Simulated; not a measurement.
# Atoms in YOF

YOF (space group R3̄m, No. 166), with a = 3.774 Å and c = 18.819 Å. The picture shows the structure after relaxing cell and atoms with PBEsol.

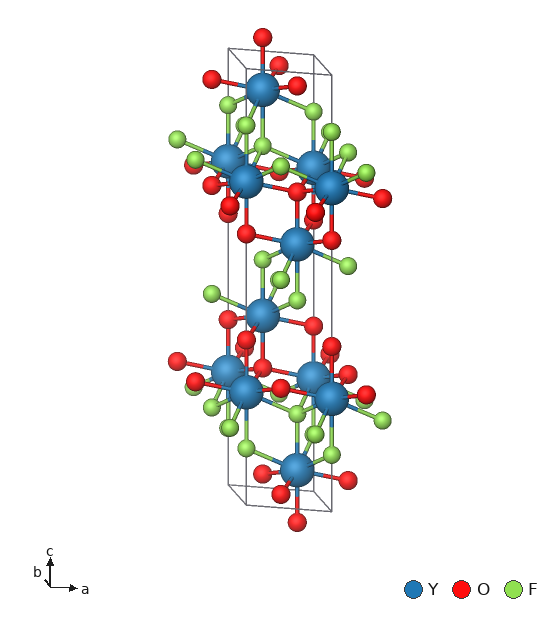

Thin lines mark the conventional cell. Atoms beyond the cell are drawn where they complete the neighbours of those inside.

## Questions

1. By how many F or O atoms is Y surrounded, and in which shape?
2. And seen from O: to which atoms is it bound?
3. And seen from F: to which atoms is it bound?

## Answers

1. Four O and four F, at the corners of a distorted cube, four at 2.25 Å and four at 2.42 Å.
2. To four Y.
3. To four Y.

Whether YOF takes this structure at room conditions isn't tested here.

Cost of the run (cell relaxation, PBEsol, YOF, 6 atoms, k-mesh 9×9×9, cutoff 420 eV): 36 s of wall time on 2 threads of Arm Neoverse V2, shared host.
